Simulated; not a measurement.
**Predicting a coupling of CsNiCl3 from a short series in U**

How does one exchange coupling of CsNiCl3 follow the Hubbard U? One row of the series is withheld as a test of the fit.

Method: PBEsol with U = 6 eV on Ni d; plane-wave spin-polarised DFT, collinear, default PAW files, exchange couplings from one run's states.

### 1. Set-up

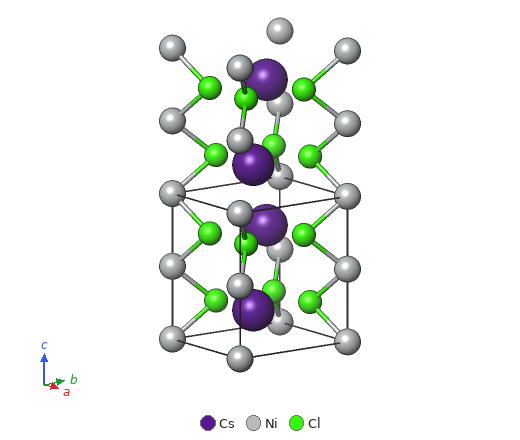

The starting structure, seen slightly off an axis (caesium purple, nickel light grey, chlorine green). 1×1×2 cells are drawn. Bonds to atoms that aren't drawn are left out. Some periodic images of atoms are drawn too.

### 2. The reference run

File input.yaml:

```yaml
crystal:
  lattice:
    - [7.1185, 0.0, 0.0]
    - [-3.55925, 6.1648018368, 0.0]
    - [0.0, 0.0, 5.9085]
  atoms:
    - { symbol: Cs, position: [0.3333333333, 0.6666666667, 0.75] }
    - { symbol: Cs, position: [0.6666666667, 0.3333333333, 0.25] }
    - { symbol: Ni, position: [0.0, 0.0, 0.0], spin: 1.6 }
    - { symbol: Ni, position: [0.0, 0.0, 0.5], spin: -1.6 }
    - { symbol: Cl, position: [0.15432, 0.30864, 0.25] }
    - { symbol: Cl, position: [0.84568, 0.15432, 0.75] }
    - { symbol: Cl, position: [0.69136, 0.84568, 0.25] }
    - { symbol: Cl, position: [0.84568, 0.69136, 0.75] }
    - { symbol: Cl, position: [0.15432, 0.84568, 0.25] }
    - { symbol: Cl, position: [0.30864, 0.15432, 0.75] }
magnetization:
  spin_polarized: true
kpoints:
  mp_grid: { grid: [6, 6, 6] }
  band_path:
    path:
      - [0.0, 0.0, 0.0]
      - [0.5, 0.0, 0.0]
      - [0.3333333333, 0.3333333333, 0.0]
      - [0.0, 0.0, 0.0]
      - [0.0, 0.0, 0.5]
      - [0.5, 0.0, 0.5]
      - [0.3333333333, 0.3333333333, 0.5]
    npoints: 11
hamiltonian:
  xc: pbesol
  hubbard:
    sites: [{ species: Ni, l: d, u_eff: 6.0, starting_ns: occupation_matrices }]
scf:
  occupations: { method: fermi_dirac, width: 0.05 }
  lower_state_search: "off"
output:
  write_bands: true
  eigenstates:
    nscf_kmesh: { grid: [6, 6, 6] }
    top_band: c72
    exchange_couplings: { magnetic: [{ species: Ni }] }
checkpoint:
  read: ground.run
```

Launch:

```console
$ dft run input.yaml --threads 8 --pin off --max-ram 16384MiB --backend cpu --events-out ev --progress --plain --runs-dir out
```

Numbers of over 12 decimals in the logs are rounded to 6 here.

Log:

```text
[...]
k-point 0 ↑: bands = [... 44 lower, 3.3073, 3.6059, 3.6369, 3.6369, 6.8986, 6.8986, 8.8307, 9.9098, ... 8 higher]
  k-point 1 ↑: bands = [... 44 lower, 3.3326, 3.5530, 3.6351, 3.6351, 6.8976, 6.8976, 9.1604, 9.5599, ... 8 higher]
  k-point 2 ↑: bands = [... 44 lower, 3.3621, 3.4138, 3.5936, 3.5936, 6.8940, 6.8940, 9.3995, 9.9093, ... 8 higher]
  k-point 33 ↓: bands = [... 44 lower, 3.1451, 3.1451, 3.3680, 3.3680, 6.7931, 6.7931, 10.3277, 10.5329, ... 8 higher]
Occupation matrices written to <dir>
[key lines of the parts left out:]
SCF converged after 18 iterations
Magnetization: 0.0000 μB (48.0000 up, 48.0000 down)
Free energy (F): -29156.026819 eV
Fermi energy:    5.199607 eV
```

It took 8.6 min on 8 threads of Arm Neoverse N1, shared host; peak memory 3.6 GiB.

The state is antiferromagnetic, the couplings are taken by the formula for constrained moments, and E = −Σ J_ij e_i·e_j over ordered pairs of unit vectors. The series follows the Ni–Ni pairs at 2.95 Å that are the strongest in this run. The other runs read the same saved state with another U_eff and converge it again.

### 3. The series

| U (eV) | J (meV) | mean-field temperature (K) | largest moment (μB) | cheapest rotation on the mesh | gap |
| --- | --- | --- | --- | --- | --- |
| 0 | -1.349 | 28.7 | 1.43 | negative | open |
| 3.6 | ? | ? | ? | ? | ? |
| 6 | -1.134 | 19.3 | 1.65 | negative | open |
| 8.4 | -0.9912 | 16.3 | 1.73 | negative | open |

The cheapest rotation is the lowest energy of a small turn of the moments; a negative one marks a state that is not the lowest by its couplings. Wanted: J at U = 3.6 eV.

### 4. The fit

As a first guess: antiferromagnetic exchange by virtual hops, direct or through an anion, goes as t²/(U + Δ) in its simplest form, with a hopping t and an offset Δ that U does not change. Then 1/|J| is a straight line in U: 1/|J| = a + b U.

| x = U | y = 1/\|J\| | x − x̄ | y − ȳ | fit |
| --- | --- | --- | --- | --- |
| 0 | 0.7413 | -4.8 | -0.136 | 0.7322 |
| 6 | 0.8818 | 1.20 | 0.00450 | 0.9136 |
| 8.4 | 1.009 | 3.60 | 0.132 | 0.9862 |

With x̄ = 4.8 and ȳ = 0.8773, least squares gives b = Σ(x − x̄)(y − ȳ)/Σ(x − x̄)² = 0.03023 and a = ȳ − b x̄ = 0.7322. At x = 3.6 the line gives y = 0.8411, so J = -1.19 meV.

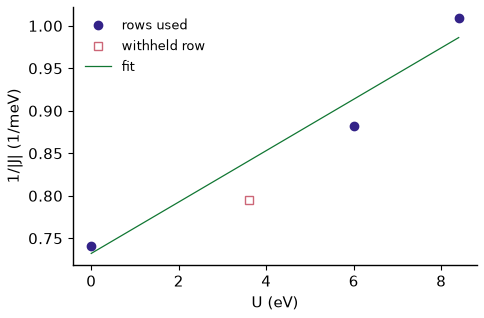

The straight-line fit, with the withheld run beside it.

### 5. Summary of results

```json
{
 "J predicted by the fit": "-1.19 meV",
 "J of the withheld run": "-1.26 meV",
 "mean-field temperature of the withheld run": "22.5 K",
 "largest moment of the withheld run": "1.57 μB",
 "its cheapest rotation and gap": "negative, open"
}
```

The fit predicts -1.19 meV, and the withheld run gave -1.26 meV: a miss of 5.5 %. The line holds the rows used within 4 % of J. No offset Δ is read from this fit. A straight line in J itself holds these rows as well or better (within 3 %), so the series does not single out the hopping form. In 4 of the 4 runs the program gave no Tyablikov temperature (state not lowest). In every row the state is not the lowest by its own couplings, so another order may lie lower. Where the cheapest rotation is negative the state is not the lowest by its own couplings, or nearly so, and the mean-field temperature can be that of another order; the fit is made on J alone.

Caveats: Temperatures are mean-field values for classical spins, which lie above the model's own transition. Against total energies, these couplings put the other orders at 2.6 meV («antiferro q=(0,0,1/2) +−+−», self-consistent 2.2) and 4.9 meV («ferro ++», self-consistent 4.2) a magnetic atom above «antiferro +−» (free energies at a smearing of 0.05 eV; pairs out to 11.4 Å, the last 1 Å of which moves the sums by up to 0.092 meV; q in fractions of the reciprocal vectors of the smallest cell). The cell is a database entry; whether it is the phase that this substance takes at low temperature was not checked, so the results belong to this structure alone. The program's own search for lower states was off in the run that this rests on.

[Logs and program files are shortened in this print: banners, set-up blocks, solver, clock and traceback lines can be left out without a mark of their own.]

[Logs are printed without paths, hosts, clocks, repeated set-up lines and the standing remarks that a program may print on its own settings, such as how far it seeks lower states.]

[Hosts, paths, dates, database ids (printed as entryN), source tags and the programs' standing remarks are cut or masked in the printed files.]

[Where a cell is said to come from a database of computed structures, the database is the Materials Project.]
